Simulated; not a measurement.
# BaZrO₃: density of states, PBE, r²SCAN and PBEsol

BaZrO₃ in the cubic space group Pm3̄m, a = 4.191 Å. The same cell was run with PBE, r²SCAN and PBEsol. Each set counts from its own valence-band top. Curves are smoothed (Gaussian, σ = 0.1 eV).

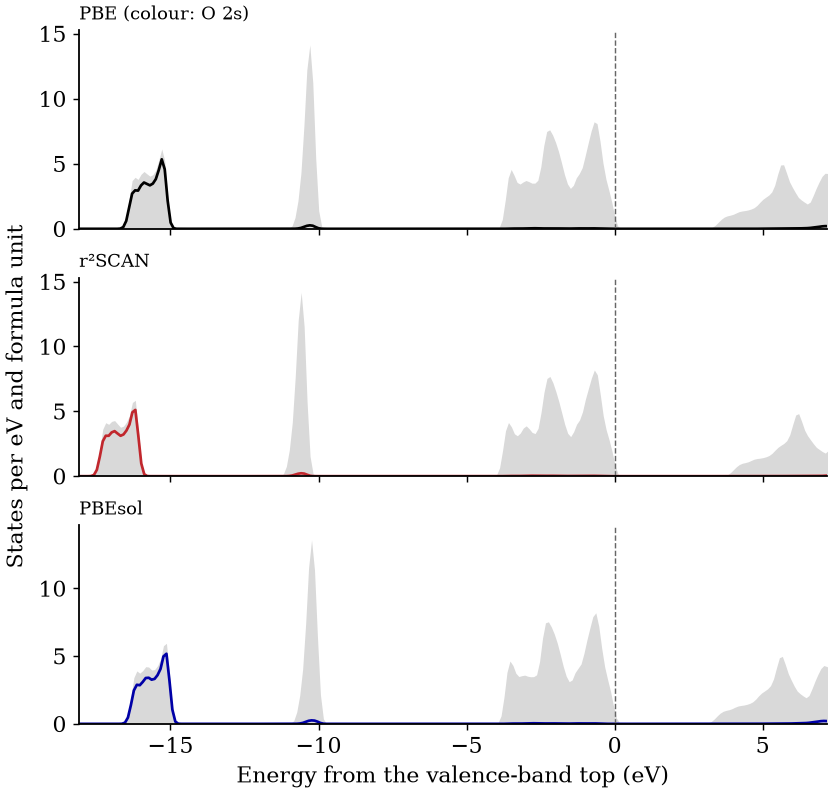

Means are taken over the group of filled bands that holds most of a shell.

| level | gap (eV) | mean energy of filled O 2s (eV) | mean energy of filled O 2p (eV) |
| --- | --- | --- | --- |
| PBE | 3.24 | −15.68 | −1.67 |
| r²SCAN | 3.76 | −16.66 | −1.69 |
| PBEsol | 3.16 | −15.59 | −1.69 |

r²SCAN gives the widest gap, 3.76 eV, and PBEsol the narrowest, 3.16 eV. Counted from the valence-band top, the filled O 2s states lie at −15.59 eV on average with PBEsol and at −16.66 eV with r²SCAN.

Unless a measurement is named, the values are calculated.

Measured cost of the runs behind these results (SCF, bands and DOS, BaZrO3, 5 atoms, k-mesh 6×6×6, dense mesh 10×10×10), all on 2 threads of Arm Neoverse V2, shared host:

| level | cutoff | wall time |
| --- | --- | --- |
| PBE | 420 eV | 8.2 s |
| r2SCAN | 500 eV | 14 s |
| PBEsol | 420 eV | 7.9 s |
